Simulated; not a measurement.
# Mg_Si in SiC (P6_3mc), charge +1, part 2 of 2

Aim: the structure, spin and electronic states of Mg_Si in SiC (P6_3mc) with charge +1. The model is a cell of 108 host atoms with 1 Si taken out and 1 Mg put in.

Plane-wave PAW DFT, r2SCAN; relaxation and single points of a defect supercell at fixed charge in a uniform background.

So far: The starting structure; Geometry, r2SCAN.

## 3. Single point on the relaxed structure

Level of this step: plane-wave PAW DFT, r2SCAN; single point of a charged defect supercell on the structure relaxed with r2SCAN; PAW set soft_1.

The relaxed structure is kept and the sampling changed to a 2×2×2 shifted mesh. This run also reports how far each state near the gap is spread, and the spin density at the nuclei.

The sampling is now a 2×2×2 shifted mesh.

Input file qp1_M3.point/input.yaml:

```yaml
crystal:
  checkpoint: "../qp1_M3.relax.run"
  host: checkpoint
total_charge: 1
basis:
  ecutwfc: 500
  xc_grid: 2
hamiltonian:
  xc: r2scan
  pseudopotentials: { kind: paw, paw: { folder: soft_1 } }
kpoints:
  mp_grid: { grid: [2, 2, 2], shift: [0.5, 0.5, 0.5] }
magnetization:
  spin_polarized: true
  initial_magnetization: 3
  spin_locking: { lock_magnetization: hard }
scf:
  occupations: { method: fermi_dirac, width: 0.01 }
  max_iter: 80
output:
  forces: true
  eigenvalues: true
  charged_corrections:
    epsilon: [7.09, 7.09, 7.35]
    static_epsilon: [10.43, 10.43, 10.95]
    defect_position: [0.666667, 0.666667, 0.499722]
  eigenstates: { localisation: true }
  populations: true
  efg: {}
checkpoint:
  read: "../qp1_M3.relax.run"
  write: "../qp1_M3.point.run"
  compress: false
  write_wavefunctions: false
  write_every: 100000
```

Run with:

```sh
> dft run input.yaml --threads 4 --pin off --max-ram 15073MiB --backend cpu --events-out ev --progress --plain --runs-dir out
```

Numbers of over 12 decimals in the logs are rounded to 6 here.

The program printed:

```text
[...]
crystal.checkpoint: the structure is that of <dir>, a `relax` run, at its step 6: its result, under r2scan at a charge of 1 e; 108 atoms read, 0 with a starting moment; crystal.structure_sha256 for this input is
[...]
Crystal: 108 atoms, lattice volume = 1116.095 Å³
Basis set: ecut = 500 eV, 28399 PW (Γ), exchange–correlation on 144×144×240 points (8 copies of the dense FFT grid, shifted against one another)
Bands: 328, of which v1, the nominal top of the filled ones, is band 219 counted from 1 (218 counted from 0)
Symmetry: 1 space group operations
[...]
k-points: 4 of 8 (time reversal used)
[...]
Stability of the state it starts from, as read at its close in the collinear treatment: not read, because the mixer in use, unlike msr1, does not test its closes by its own steps (another_mixer); its run was given moments
Starting moments: Σ|m| = 3 μB on 108 of 108 sites; this step starts from the density that it was given
[...]
SCF iter  13: F=-49424.239832 eV  HF=-49424.239832 eV  |F-HF|=1.22e-9  |Δ(HF+E_count)|=   1.42e-8  Δρ=5.07e-7 (↑4.43e-7 ↓5.07e-7)  dr2=8.51e-9  dr2_τ=5.07e-11  dr2_m=2.03e-10  M=3.000 μB ∫|m|=3.346 μB  ethr=1.00e-11  ⟨swp⟩=3.0  Hψ=5846  notcnv=0
SCF 1 converged in 13 iterations: F = -49424.239832 eV  dr2 = 8.51e-9
[...]
this state was not tested for a lower state beside it, because the mixer in use, unlike msr1, does not test its closes by its own steps (another_mixer; see scf.mixing.algorithm and scf.lower_state_search)
SCF converged after 13 iterations
Magnetization: 3.0000 μB (220.0000 up, 217.0000 down)
Absolute magnetization: 3.3527 μB (∫|ρ↑−ρ↓|, with the PAW one-centre terms)
[...]
Per-site moments (μB) at R_I (Å): [(8.62051317319181e-5, 0.775284), (-0.00054089, 0.776171), (-0.00135178, 0.774849), [... 105 left out ...]
Free energy (F): -49424.239832 eV
[...]
Internal energy: -49424.236825 eV  (E = F + TS)
E sigma→0 (E₀):  -49424.238329 eV
Entropy (-TS):   -0.003007 eV (-0.028 meV/atom)
Fermi energy:    9.339555 (↑ 10.701485, ↓ 9.319982) eV
[...]
--- Forces (eV/Å), atoms counted from 1 ---
  atom   1  Si     0.03142287    -0.04351647     0.03275724
  atom   2  Si    -0.02989294     0.00947507     0.00633160
  [... 26 atoms left out ...]
  atom  29  Si     0.04893898     0.07454755     0.05315223
  [... 23 atoms left out ...]
  atom  53  Si    -0.11282454     0.14227179    -0.14530536
  [... 5 atoms left out ...]
  atom  59  C      0.04386950    -0.02050156     0.02462195
  [... 5 atoms left out ...]
  atom  65  Si     0.01638826    -0.00353243     0.02813414
  [... 5 atoms left out ...]
  atom  71  C     -0.20183107     0.10920323    -0.01271291
  [... 5 atoms left out ...]
  atom  77  Si     0.02168683    -0.01893649     0.03680495
  [... 11 atoms left out ...]
  atom  89  Si     0.03837222    -0.11286536     0.03017247
  [... 11 atoms left out ...]
  atom 101  Mg     0.05076542     0.01490691    -0.02448282
  [... 2 atoms left out ...]
  atom 104  C      0.05101753    -0.05582639    -0.16392494
  [... 2 atoms left out ...]
  atom 107  C     -0.01757748    -0.07659718     0.01635987
  [... 1 atom left out ...]
  max |Σ_I F_I| component: 4.61e-2 eV/Å
--- PAW observables at the nuclei: V_zz in 10²¹ V/m², potentials from the cell's mean, atoms counted from 1 ---
  [... 56 lines on atoms farther from the defect left out ...]
  atom  29  Si V_zz =    +1.091527   η = 0.7900   by run symmetry: allowed
            electrostatic potential = -1361.425384 V   contact ρ = 12850.700577 e/Å³   contact ρ_s (e/Å³): all electrons -0.180265, valence -0.168683
  [... 46 lines on atoms farther from the defect left out ...]
  atom  53  Si V_zz =    -0.907717   η = 0.3658   by run symmetry: allowed
[...]
atom  59  C  V_zz =    +1.781604   η = 0.0347   by run symmetry: allowed
[...]
atom  65  Si V_zz =    +1.004433   η = 0.8573   by run symmetry: allowed
[...]
atom  71  C  V_zz =    +1.879326   η = 0.0244   by run symmetry: allowed
[...]
atom  77  Si V_zz =    +1.014209   η = 0.8417   by run symmetry: allowed
[...]
atom  89  Si V_zz =    +1.082432   η = 0.8750   by run symmetry: allowed
[...]
atom 101  Mg V_zz =    -0.162840   η = 0.9093   by run symmetry: allowed
[...]
atom 104  C  V_zz =    +2.206189   η = 0.0131   by run symmetry: allowed
[...]
atom 107  C  V_zz =    +1.908987   η = 0.0299   by run symmetry: allowed
[...]
F Makov-Payne    = n/a  (the rows are of the electrons' constant alone; dft place-levels tells what screens the charge)
[...]
--- Band table (eV; the first three rows and the last of 8) ---
[...]
[... further k-points left out ...]
--- Löwdin populations: 108 sites ---
  site symbol       q [e]    m [muB]
     0     Si      2.9245    -0.0007
     1     Si      2.9266    -0.0021
  [... 26 atoms left out ...]
    28     Si      2.9582    -0.0214
  [... 23 atoms left out ...]
    52     Si      2.9547    -0.0207
  [... 5 atoms left out ...]
    58      C      5.0287     0.5070
  [... 5 atoms left out ...]
    64     Si      2.9583    -0.0209
  [... 5 atoms left out ...]
    70      C      5.0202     0.5276
  [... 5 atoms left out ...]
    76     Si      2.9577    -0.0210
  [... 11 atoms left out ...]
    88     Si      2.9577    -0.0205
  [... 11 atoms left out ...]
   100     Mg      8.4600    -0.0179
  [... 2 atoms left out ...]
   103      C      5.0151     0.5344
  [... 2 atoms left out ...]
   106      C      5.0173     0.5279
  [... 1 atom left out ...]
  spilling = 0.010031 (of n_electrons = 437.000000)
```

Run time: 8.5 min. Hardware: 4 threads of Intel Xeon Platinum 8259CL at 2.50GHz (Skylake/Cascade Lake), shared host; peak memory 9.3 GiB.

Under r2SCAN at a 2×2×2 shifted mesh the largest force component on this structure is 0.20 eV/Å, so it isn't at rest in these settings.

From eigenstates.tsv, first k-point; energies on the run's zero. The participation number counts the atoms that a state is spread over, of 108; bands count from 0.

```
spin  band  energy (eV)  occupation  participation  largest share on  share
down   211        8.626        1.00           74.0               C60   0.03
down   212        8.702        1.00           74.1              C103   0.03
down   213        8.812        1.00           73.9                C7   0.03
down   214        8.868        1.00           70.5               C94   0.03
down   215        8.969        1.00           73.5               C91   0.03
down   216        9.032        1.00           77.0               C19   0.02
down   217        9.348        0.06           16.8              C107   0.17
down   218        9.826        0.00            9.0              C104   0.29
down   219        9.973        0.00            8.8               C71   0.27
down   220       12.281        0.00           98.3              Si64   0.02
down   221       12.304        0.00          100.7               Si4   0.02
  up   214        8.717        1.00           61.6               C82   0.04
  up   215        8.806        1.00           50.5               C71   0.07
  up   216        8.902        1.00           70.7               C43   0.03
  up   217        8.943        1.00           61.0              C104   0.06
  up   218        9.034        1.00           49.0               C71   0.07
  up   219        9.134        1.00           72.9               C71   0.04
  up   220       12.254        0.00          100.1              Si64   0.02
  up   221       12.273        0.00          100.7               Si4   0.02
  up   222       12.553        0.00           97.3              Si63   0.02
  up   223       12.558        0.00           95.8              Si87   0.02
  up   224       12.814        0.00          104.9              Si87   0.01
```

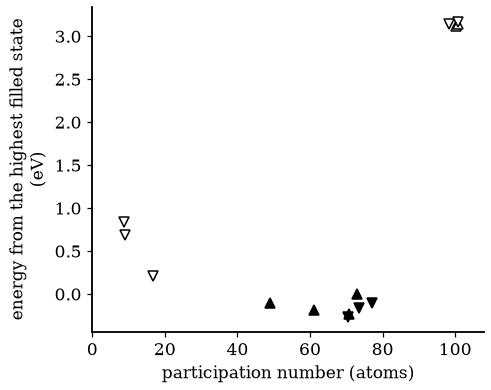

States next to the filling edge at the first k-point: energy against spread. Filled marks are occupied, open marks empty; triangles up and down are the spins.

Valence electrons by atom (Löwdin), nearest atoms first, with the excess over far atoms of the same element, which can also hold differences between inequivalent host sites (the log counts sites from 0):

```
 atom  distance from the centre (Å)  electrons  excess
Mg101                          0.01      8.460       -
  C71                          2.09      5.020   0.049
  C59                          2.10      5.029   0.058
 C107                          2.11      5.017   0.046
 C104                          2.12      5.015   0.044
 Si89                          3.09      2.958   0.023
 Si29                          3.09      2.958   0.023
 Si53                          3.10      2.955   0.020
```

The largest moments in the atoms' spheres: C71 0.28, C107 0.28, C104 0.28, C59 0.27, C35 0.09, C47 0.09 μB.

Contact couplings A = (2/3) μ0 ge μB gN μN ρs / (2S h), for each element's most abundant magnetic isotope:

```
atom  isotope  distance from the centre (Å)  contact spin density (e/Å³)  A (MHz)
 C71      13C                          2.09                        0.400     22.2
C107      13C                          2.11                        0.376     20.9
 C59      13C                          2.10                        0.362     20.1
C104      13C                          2.12                        0.353     19.6
Si62     29Si                          3.12                       -0.203      8.9
Si98     29Si                          3.12                       -0.200      8.8
 C35      13C                          4.74                        0.158      8.8
Si63     29Si                          3.11                       -0.200      8.8
Si99     29Si                          3.11                       -0.199      8.7
 C47      13C                          4.74                        0.156      8.7
```

From the caveats of place-levels on the r2SCAN run of this state at a 2×2×2 shifted mesh, each cut to its opening words:

- charge +1 (3 μB): a band-filling correction moves a carrier to the host's band edge, which changes its energy by -0.042 eV
- charge +1 (3 μB): its moments are held at its close (magnetization.spin_locking), by a field of 0.009 eV a Bohr magneton, and its energy and levels are of the state that this [...]
- charge +1 (3 μB): flagged: stability check not made

## 4. What came out

- charge: +1
- total moment: 3.00 μB, locked in the input
- energy gained in the first finished relaxation of this state as set up: 5.69 eV, from the randomly displaced start
- largest displacement from the ideal sites: 0.22 Å
- neighbours of Mg101: C 2.10, C 2.10, C 2.11, C 2.11, Si 3.08, Si 3.09, Si 3.10, Si 3.10, Si 3.10, Si 3.10, Si 3.11, Si 3.11, Si 3.11, Si 3.11 Å
- move of Mg101 off its site: 0.01 Å
- states at the filling edge: filled in part
- largest moment in an atom's sphere: 0.28 μB on C71; 3 others come within a tenth of that

At charge +1 the cell relaxes by 5.69 eV from its start (a figure that depends in part on that start) in its first finished relaxation; after the last one (r2SCAN) atoms stand up to 0.22 Å from the ideal sites. place-levels (r2SCAN) holds charge +1 at 3 μB (lowest) and 1 μB (0.05 eV over the lowest), and puts (+1/0) at 0.00 eV (with band filling) above the valence top, with a gap of 2.37 eV. The energy fell by 5.695 eV from the randomly displaced start; against the sites as typed, C107 ends farthest off, by 0.22 Å, once the mean shift is taken out. Against a neutral run at the same places, place-levels reads the difference in charge as narrow (2.61 Å where it is widest against the cell, wide from 2.62 Å); the carrier so read can be that of either run. Under r2SCAN at a 2×2×2 shifted mesh, some levels at the filling edge are filled in part, under a smearing of 0.01 eV. Under r2SCAN at a 2×2×2 shifted mesh, the place-levels run that reads this state adds a band-filling term of -0.04 eV, which it does where it finds carriers beyond a band edge of the host. Under r2SCAN the spin or a carrier reads as spread out; as far as it is, those hyperfine couplings shrink as the cell grows and aren't those of a centre alone. Limits: r2SCAN makes the gap too small and tends to spread out bound carriers; force components of up to 0.20 eV/Å remain in a run at the final settings.

[Logs are printed without paths, hosts, clocks, repeated set-up lines and the standing remarks that a program may print on its own settings, such as how far it seeks lower states.]

[Hosts, paths, dates, database ids (printed as entryN), source tags and the programs' standing remarks are cut or masked in the printed files.]

[A defect's name tells the site on which it was built; relaxed atoms can leave that site.]

[For some hosts the program warned that the k-mesh of the response run may be too coarse for force constants and the static dielectric constant; such warnings are not shown here.]
